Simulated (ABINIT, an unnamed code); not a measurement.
# One crystal, two programs: phonons of Rb

Rb (space group Im3̄m, No. 229). All runs use PBEsol. The cells differ a little: a = 5.568 Å (unnamed code) and a = 5.575 Å (ABINIT).

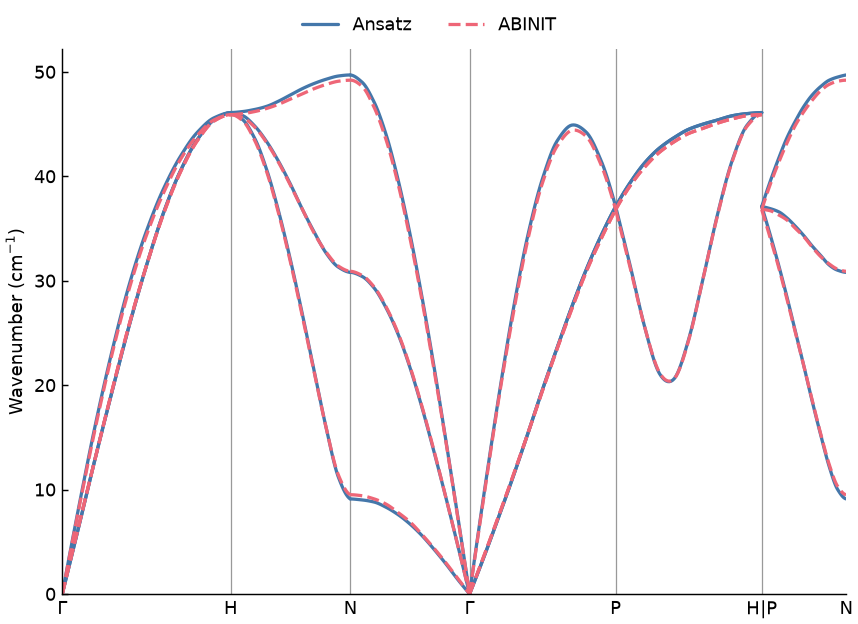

The largest difference at the labelled points that lie on all the meshes is 0.5 cm⁻¹, at N between the unnamed code and ABINIT: 1.0 % of the highest frequency. Besides the program, at least the pseudopotentials, the smearing, the cutoffs and the k-point meshes differ between the runs.

Unless a measurement is named, the values are calculated.

Measured cost of this study's runs, whether or not they are used above (PBEsol, Rb, 1 atom), on shared hosts:

| program | run | k-mesh | cutoff | q-mesh | hardware | wall time |
| --- | --- | --- | --- | --- | --- | --- |
| unnamed code | DFPT phonons | 16×16×16 | 420 eV | 4×4×4 | 4 threads of Intel Xeon Platinum 8559C (Emerald Rapids) | 2.3 min |
| ABINIT | single point | 8×8×8 | 19 Ha | – | 4 MPI ranks of AMD EPYC 9R45 (Zen 5) | – |
| ABINIT | phonons by linear response | 8×8×8 | 19 Ha | 4×4×4 | 4 MPI ranks of AMD EPYC 9R45 (Zen 5) | – |
| ABINIT | phonon dispersion | 8×8×8 | 19 Ha | 4×4×4 | 1 thread of AMD EPYC 9R45 (Zen 5) | – |

Each time is that of one step. Some steps read the files of earlier runs, which need not all be listed here.
